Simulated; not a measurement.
# Hf3N2: single-point calculation

The run: single-point calculation of Hf3N2 (R-3m, 5 atoms in the cell). Method and program: DFT PBE, scalar-relativistic, plane waves, PAW, no spin polarisation.

The structure derives from a Materials Project entry. Figures and captions count atoms from 1; the log counts them from 0 in places.

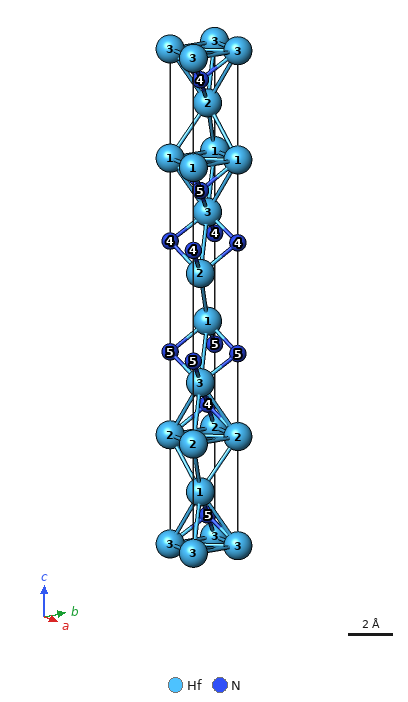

Fig. 1: The input geometry (ball-and-stick view of the cell 3 times as large as that of the calculation, set on its symmetry axes, seen slightly off an axis; atoms are numbered from 1 in the order of the input). An atom can appear more than once, as a periodic image. Near neighbours in the periodic cell (some may lie outside the picture): Hf has 12 Hf at 3.12 to 3.21 Å and 3 N at 2.29 Å; Hf has 12 Hf at 3.20 to 3.21 Å and 6 N at 2.24 Å; N has 6 Hf at 2.24 to 2.29 Å.

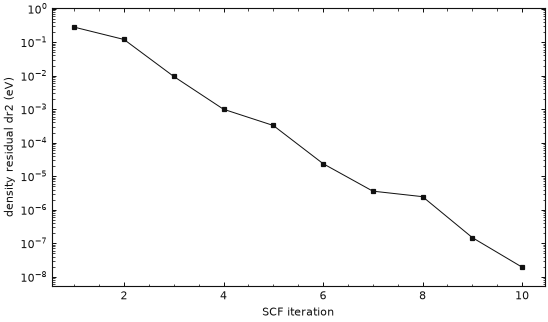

Fig. 2: Convergence of the self-consistent field: density residual dr2 against the SCF iteration. The residual falls at every step.

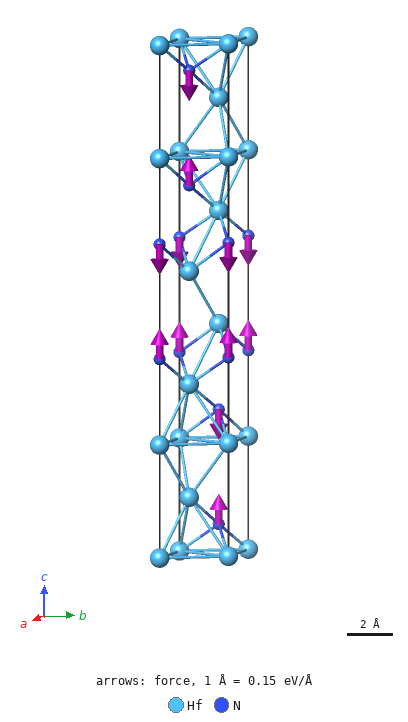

Fig. 3: Forces on the atoms as pink arrows (ball-and-stick view of the cell 3 times as large as that of the calculation, set on its symmetry axes, seen slightly off an axis); the smallest are left out. The largest act on N4, N5 (0.21 eV/Å). Atoms are counted from 1 in the order of the input and aren't labelled in the picture. The geometry is not a stationary point of this energy.

These pictures come from the run below.

## Input file
```yaml
crystal:
  lattice:
    - [1.5994260872, 0.923429082, 7.7548432701]
    - [-1.5994260872, 0.923429082, 7.7548432701]
    - [0.0, -1.8468581641, 7.7548432701]
  atoms:
    - { symbol: Hf, position: [0.77941866, 0.77941866, 0.77941866] }
    - { symbol: Hf, position: [0.22058134, 0.22058134, 0.22058134] }
    - { symbol: Hf, position: [0.0, 0.0, 0.0] }
    - { symbol: "N", position: [0.61191553, 0.61191553, 0.61191553] }
    - { symbol: "N", position: [0.38808447, 0.38808447, 0.38808447] }
basis:
  ecutwfc: 420
kpoints:
  mp_grid: { grid: [6, 6, 6] }
hamiltonian:
  xc: pbe
scf:
  occupations: { method: gaussian, width: 0.1 }
output:
  forces: true
  stress: true
  eigenvalues: true
```

Run as:
```bash
dft run input.yaml --threads 8 --pin off --max-ram 15360MiB --backend cpu --events-out ev --progress --plain --runs-dir out
```

## The program's output
```
basis.fft_grid_basis auto: the FFT boxes are laid along the combinations [[1, 0, -1], [0, 1, -1], [0, 0, 1]] of the cell's own vectors, 3.199, 3.199 and 7.972 Å long. The dense box has 24×24×54 points. Along the cell's own vectors, as sized, it would have 54×54×54, 5.06 times as many. Of the 12 symmetry operations that the crystal satisfies within crystal.symmetry.tolerance (time reversal apart; of a slab, those that keep its plane) the dense box along the cell's own vectors carries 12, and the one as laid loses 8 of those. basis.fft_grid_basis: typed keeps the cell's own vectors: state it where this run's energies or levels are differenced outside the engine with another run's, or held beside a run that keeps those vectors.
Engine: dft, aarch64-unknown-linux-gnu
Pseudopotentials: kind: paw
Pseudopotential: Hf, paw, valence charge 26, recommended cutoff 420 eV (normal), Hf.paw
Pseudopotential: N, paw, valence charge 5, recommended cutoff 420 eV (normal), N.paw
Functional definition: PBE
  parameter kappa = 0.804
  parameter beta = 0.06672455060314922
  exchange = pbe_x(kappa = kappa, mu = beta*pi^2/3)
  correlation = pbe_c(beta = beta)
Crystal: 5 atoms, lattice volume = 68.721 Å³
Basis set: ecut = 420 eV, 1351 PW (Γ), FFT grids on a1−a3, a2−a3, a3, exchange–correlation on 48×48×108 points (8 copies of the dense FFT grid, shifted against one another)
Bands: 53, of which v1, the nominal top of the filled ones, is band 44 counted from 1 (43 counted from 0)
Symmetry: 12 space group operations
Space group: R-3m (ITA 166), of the structure as read, at distance tolerance 4.1e-5 Å
k-points: 32 of 216
Non-local potential: Hf, projectors of the file, l = 0: 3, l = 1: 2, l = 2: 2, l = 3: 3
Non-local potential: N, projectors of the file, l = 0: 2, l = 1: 2, l = 2: 1
PAW form: soft (Blöchl's): semilocal exchange-correlation on the pseudo side does not see the compensation charge
PAW one-centre angular grid: Hf, 590 points (default); XC on 64 Gauss nodes
PAW one-centre angular grid: N, 110 points (default); XC on 64 Gauss nodes
Initial density: superposition of atomic densities (neutral atoms: chi_scale 0, normalization atom), corrected by the library's trained network
Initial wavefunctions: pseudopotential atomic-orbital guess
Functional: x = pbe(κ = 0.804, μ = 0.2195149727645171), c = pbe(β = 0.06672455060314922)
SCF iter   1: F=—  HF=-47939.165292 eV  |F-HF|=—  |Δ(HF+E_count)|=         —  Δρ=8.32e-3  dr2=2.80e-1  ethr=1.77e-3  ⟨swp⟩=4.7  Hψ=5000  notcnv=0  defer=4
preconditioner: auto → Kerker (q_TF=auto, 2.843 Å⁻¹)  [metal: Δε(μ)=0.058 eV  Ē_g=17.906 eV  σ=0.100 eV  W_gap=0.32  n_scr=30 (ndim 8)  ℏωp=40.6 eV  f_vac=0.000  D(μ)=1.80/eV (n_scr^D=4)]
SCF iter   2: F=—  HF=-47939.145995 eV  |F-HF|=—  |Δ(HF+E_count)|=   1.93e-2  Δρ=4.85e-3  dr2=1.20e-1  ethr=3.18e-4  ⟨swp⟩=1.1  Hψ=1954  notcnv=0  defer=16
SCF iter   3: F=—  HF=-47939.135636 eV  |F-HF|=—  |Δ(HF+E_count)|=   1.04e-2  Δρ=2.27e-3  dr2=9.47e-3  ethr=1.37e-4  ⟨swp⟩=2.1  Hψ=2478  notcnv=0  defer=16
SCF iter   4: F=—  HF=-47939.131389 eV  |F-HF|=—  |Δ(HF+E_count)|=   4.25e-3  Δρ=9.64e-4  dr2=9.94e-4  ethr=1.08e-5  ⟨swp⟩=2.0  Hψ=2649  notcnv=0  defer=16
SCF iter   5: F=—  HF=-47939.131227 eV  |F-HF|=—  |Δ(HF+E_count)|=   1.63e-4  Δρ=4.60e-4  dr2=3.26e-4  ethr=1.13e-6  ⟨swp⟩=2.1  Hψ=2869  notcnv=0  defer=16
SCF iter   6: F=—  HF=-47939.131120 eV  |F-HF|=—  |Δ(HF+E_count)|=   1.07e-4  Δρ=1.42e-4  dr2=2.37e-5  ethr=3.70e-7  ⟨swp⟩=2.1  Hψ=2891  notcnv=0  defer=16
SCF iter   7: F=—  HF=-47939.131144 eV  |F-HF|=—  |Δ(HF+E_count)|=   2.47e-5  Δρ=6.62e-5  dr2=3.58e-6  ethr=2.69e-8  ⟨swp⟩=2.3  Hψ=3148  notcnv=0  defer=111
SCF iter   8: F=—  HF=-47939.131143 eV  |F-HF|=—  |Δ(HF+E_count)|=   1.50e-6  Δρ=6.69e-5  dr2=2.45e-6  ethr=4.07e-9  ⟨swp⟩=2.5  Hψ=3135  notcnv=0  defer=111
SCF iter   9: F=—  HF=-47939.131142 eV  |F-HF|=—  |Δ(HF+E_count)|=   6.91e-7  Δρ=1.29e-5  dr2=1.47e-7  ethr=2.79e-9  ⟨swp⟩=2.1  Hψ=2980  notcnv=0  defer=111
SCF iter  10: F=-47939.131142 eV  HF=-47939.131142 eV  |F-HF|=2.00e-8  |Δ(HF+E_count)|=   4.77e-8  Δρ=4.67e-6  dr2=1.93e-8  ethr=1.14e-10  ⟨swp⟩=11.1  Hψ=8563  notcnv=0
SCF 1 converged in 10 iterations: F = -47939.131142 eV  dr2 = 1.93e-8
  greatest PAW one-centre occupation: 0.998 electrons in one spin orbital (limit 2), on the Hf atom at site 1 (counted from 0), in its partial waves of l = 0
SCF converged after 10 iterations
Free energy (F): -47939.131142 eV
Harris-Foulkes:  -47939.131142 eV  (|F-HF|=2.00e-8)
Internal energy: -47939.122538 eV  (E = F + TS)
E sigma→0 (E₀):  -47939.126840 eV
Entropy (-TS):   -0.008604 eV (-1.721 meV/atom)
Fermi energy:    22.022679 eV
--- Per-component energies (eV) ---
  E_band       = 378.520543
  E_kinetic    = 1536.373020
  E_local      = -14647.664361  (includes V_loc(G=0)·N_el)
  E_nonlocal   = -3640.911288
  E_hartree    = 6928.485222
  E_xc         = -1023.543019
  E_vxc        = -955.997381  (∫ρ·V_xc dr)
  E_paw        = -21037.733070  (= ΣΔE_a)
  E_vpaw       = 4229.748008  (= ΣTr[D̂ρ^β])
  E_aug_tail   = 0.000188  (compensation charges beyond the density's cutoff)
  E_ewald      = -16054.129230
  E_smearing   = -0.008604  (= −TS)
  E_closure    = -0.000000  (closes the sum)
  Σ components = -47939.131142   (vs F -47939.131142, Δ=0.00e0)
--- Forces (eV/Å), atoms counted from 1 ---
  atom   1  Hf     0.00000000     0.00000000    -0.00659194
  atom   2  Hf    -0.00000000    -0.00000000     0.00659194
  atom   3  Hf    -0.00000000     0.00000000    -0.00000000
  atom   4  N     -0.00000000     0.00000000    -0.20786035
  atom   5  N      0.00000000    -0.00000000     0.20786035
  max |Σ_I F_I| component: 2.78e-17 eV/Å
--- Stress (GPa, compression-positive) ---
        5.040658       0.000000       0.000000
        0.000000       5.040658       0.000000
        0.000000       0.000000       4.354573
  P = ⅓ Tr σ = 4.8120 GPa (48.120 kbar)
--- Band table (eV; the first three rows and the last of 32) ---
  k-point 0: bands = ["-40.5113", "-39.7188", "-39.6826", "-9.5070", "-9.0021", "-9.0021", "-8.7587", "-8.2186", "-8.1495", "-8.1495", "-8.0826", "-8.0826", "5.3976", "6.8470", "9.5708", "9.5708", "9.5713", "9.6266", "9.6266", "9.6272", "9.6490", "10.3425", "10.3511", "10.3511", "10.3579", "10.3583", "10.3583", "10.3690", "10.3745", "10.3935", "10.3935", "10.4036", "10.4036", "10.4349", "10.4368", "14.1376", "16.6904", "16.6904", "16.8902", "18.5046", "18.5046", "18.9102", "22.2232", "22.5695", "22.8235", "22.8235", "23.8546", "23.8546", "24.1114", "24.1114", "24.7664", "25.7612", "26.2604"]
  k-point 1: bands = ["-40.5012", "-39.7075", "-39.6754", "-9.4603", "-9.2086", "-9.0427", "-8.6846", "-8.3333", "-8.2517", "-8.1917", "-8.1909", "-8.1105", "5.7905", "6.7652", "9.5787", "9.5818", "9.5842", "9.6145", "9.6234", "9.6309", "9.6319", "10.3455", "10.3559", "10.3577", "10.3580", "10.3668", "10.3668", "10.3756", "10.3858", "10.3904", "10.3918", "10.3996", "10.4002", "10.4202", "10.4228", "14.8260", "16.0672", "16.8428", "16.8715", "17.6234", "18.1843", "19.6432", "20.8090", "22.0563", "23.4107", "23.4836", "24.0181", "24.0378", "24.3265", "25.4078", "25.5312", "26.0221", "26.3838"]
  k-point 2: bands = ["-40.4807", "-39.6834", "-39.6624", "-9.5711", "-9.3638", "-9.1227", "-8.6551", "-8.6006", "-8.4664", "-8.2730", "-8.2456", "-8.1676", "6.3405", "6.7815", "9.5905", "9.5952", "9.6021", "9.6025", "9.6249", "9.6251", "9.6446", "10.3448", "10.3616", "10.3652", "10.3723", "10.3761", "10.3794", "10.3835", "10.3855", "10.3906", "10.3956", "10.3959", "10.4049", "10.4107", "10.4135", "14.9338", "15.9154", "16.5190", "16.8627", "17.3169", "18.0020", "19.8184", "20.3320", "21.5897", "22.4176", "24.6429", "24.6962", "25.0865", "25.4649", "26.2034", "26.5511", "26.9667", "27.1193"]
  k-point 31: bands = ["-40.5113", "-39.7194", "-39.6820", "-9.5452", "-9.0021", "-9.0021", "-8.6108", "-8.3307", "-8.1483", "-8.1483", "-8.0837", "-8.0837", "5.4690", "6.7583", "9.5696", "9.5708", "9.5708", "9.6200", "9.6266", "9.6266", "9.6490", "10.3345", "10.3466", "10.3546", "10.3546", "10.3553", "10.3553", "10.3571", "10.3953", "10.3953", "10.4010", "10.4010", "10.4055", "10.4349", "10.4368", "14.4547", "16.1071", "16.7304", "16.7304", "18.4103", "18.4103", "20.3082", "20.9805", "22.5017", "22.5017", "23.4922", "23.4927", "24.7562", "24.7562", "24.9449", "24.9449", "25.6961", "25.6961"]
```

## Summary

- outcome: converged
- space group (tolerance 0.01 Å): R-3m (166)
- electrons treated: 88
- free energy: −47939.1311 eV
- Fermi energy: 22.023 eV
- gap on the k-point mesh: none (metallic)
- pressure: 4.81 GPa
- largest force (length of the vector): 0.208 eV/Å
- hardware: 8 threads of Arm Neoverse N1, 24 GiB of memory available, shared host
- wall time: 1.9 s (CPU time 13 s)
- peak memory: 0.52 GiB

## Notes

Spin–orbit coupling is left out, which matters for Hf.
